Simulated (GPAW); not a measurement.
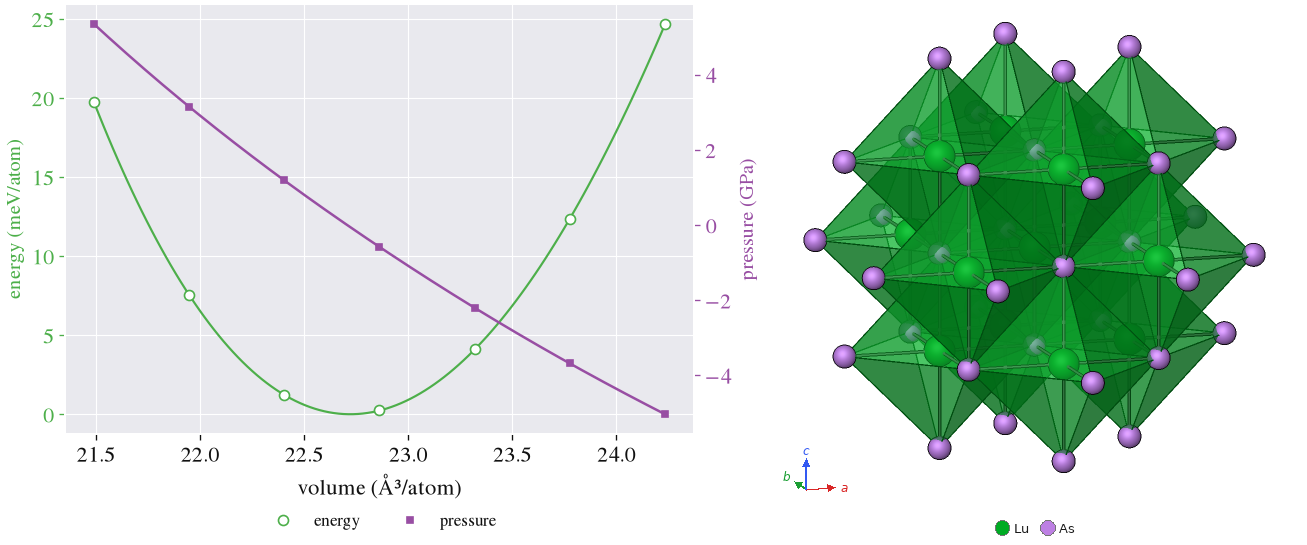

Calculation (GPAW 26.7.0): PAW DFT in plane waves, on a grid or in atomic orbitals, no spin polarisation; energies at scaled volumes of the given cell, shape and fractions fixed, counted from the fit's minimum, third-order Birch-Murnaghan fit. Level: r2SCAN with D4.

- k mesh: 7×7×7
- occupations: Fermi–Dirac
- smearing width: 0.05 eV
- potentials: GPAW PAW data sets (gpaw data 1.2.1)
- wave cutoff: 800 eV
- program settings: basis pw

Cell as given: a = 4.014 Å, b = 4.014 Å, c = 4.014 Å, α = 60.00°, β = 60.00°, γ = 60.00°; 2 atoms.

**Figure.** Energy and pressure against volume for LuAs, space group Fm-3m (No. 225). The conventional cell is drawn beside the plot.

A third-order Birch–Murnaghan fit gives V0 = 22.72 Å³/atom, B0 = 86.9 GPa and B′ = 3.7. The energy is 19.75 meV/atom at volume 21.49 Å³/atom and 24.68 meV/atom at 24.23 Å³/atom; the lowest computed point is at volume 22.86 Å³/atom (0.24 meV/atom), and no other minimum shows. The pressure falls from 5.35 GPa at volume 21.49 Å³/atom to −5.03 GPa at 24.23 Å³/atom, and changes sign near 22.71 Å³/atom.

Limits of the calculation: compensation charges of f shells cut short; the fit and the printed pressures don't fully agree, or the minimum lies near the end of the range.

Time and hardware: the r2SCAN+D4 equation of state behind this (2 atoms in its input) took 13 min of wall time on one thread of Arm Neoverse V1. The host was shared, so the time is rough.
